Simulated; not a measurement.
**Run report: O³⁺, atomic calculation**

System: the O³⁺ ion in the configuration [He] 2s2 2p1.
Method: non-relativistic Kohn-Sham, r2SCAN, spin-unpolarised, spherical densities, point nucleus (the in-house radial solver).

### The input
```
Z 8
configuration [He] 2s2 2p1 3s0 3p0
relativity non-relativistic
functional r2scan,r2scan
spin unpolarised
nucleus point
```

Energies in input and log are in hartree, lengths in bohr.

Hardware: 1 CPU thread, shared host.

### Output
```
1s      1   2.0000         -21.75731679
2s      1   2.0000          -2.95567881
2p      1   1.0000          -2.37096194
3s      1   0.0000          -0.78810262
3p      1   0.0000          -0.66313756
Etot -71.13228054759311
Ekin 71.00784476508034
Encl -157.11685491123916
Eh 21.63835269703972
Exc -6.661623098474009
err 4.747269632895091e-08
it 11
```

### Orbitals

```tsv
orbital	occupation	energy (eV)	⟨r⟩ (bohr)	outer maximum (bohr)
1s	2	−592.047	0.1988	0.129
2s	2	−80.428	0.9787	0.809
2p	1	−64.517	0.9252	0.714
```

### Slater integrals of the outer shells (hartree)

```tsv
integral	value
F0(2p,2p)	0.9864
F2(2p,2p)	0.4630
F0(2p,2s)	0.9489
G1(2p,2s)	0.5759
F0(2p,1s)	1.3686
G1(2p,1s)	0.1786
F0(2s,2s)	0.9242
F0(2s,1s)	1.2957
G0(2s,1s)	0.1067
F0(1s,1s)	4.7394
```

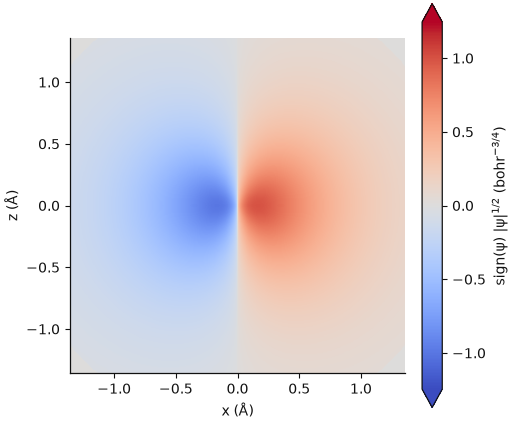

*The 2p(x) orbital. The radial function comes from the spherical calculation and is multiplied by a real spherical harmonic; the overall sign is chosen so that the largest lobe of P(r) is positive. In the xz plane through the nucleus, the colour gives the signed square root of ψ. (1 bohr = 0.529 Å.)*

It has the nodal plane yz and no radial node. The maximum of P² lies at 0.714 bohr, ⟨r⟩ = 0.925 bohr, 90 % of the charge lies within 1.51 bohr, and the eigenvalue is −64.5 eV, with 1 electron in the shell.

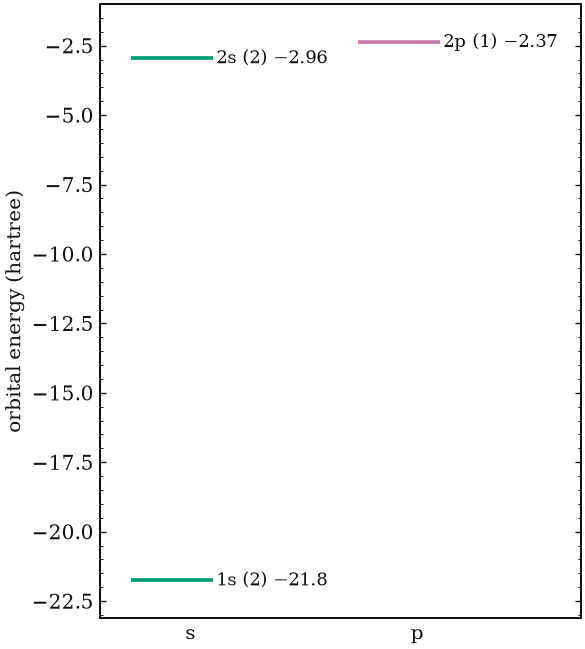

*The outer levels are drawn (occupations in brackets).*

The highest occupied level is 2p at −2.37 hartree. From the top down the occupied levels run 2p (−2.37 hartree), 2s (−2.96 hartree), 1s (−21.76 hartree). The measured ionisation energy (NIST) is 77.4 eV; minus the highest level, 64.5 eV, lies 17 % below it, as is usual for a semilocal functional, whose potential decays too fast.

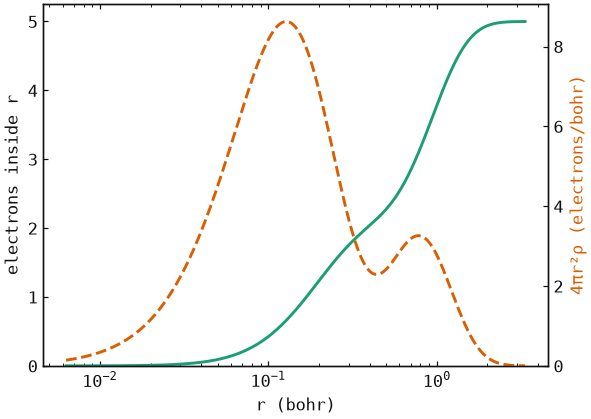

*The number of electrons inside radius r (solid) and the radial density 4πr²ρ (dashed).*

The count levels off at 5 electrons. Half of them lie within 0.587 bohr, 90 % within 1.34 bohr and 99 % within 2.06 bohr. The radial density has a minimum at 0.439 bohr, where the count stands at 2.1; this parts the shells that the density resolves.

### Summary

- outcome: converged
- total energy: −71.132281 hartree
- kinetic energy: 71.007845 hartree
- electron–nucleus energy: −157.116855 hartree
- Hartree energy: 21.638353 hartree
- exchange–correlation energy: −6.661623 hartree
- radius at density 0.001 e/bohr³: 2.33 bohr
- SCF iterations: 11

Run time: the run behind this took 0.06 s of wall time on one thread (processor not recorded).
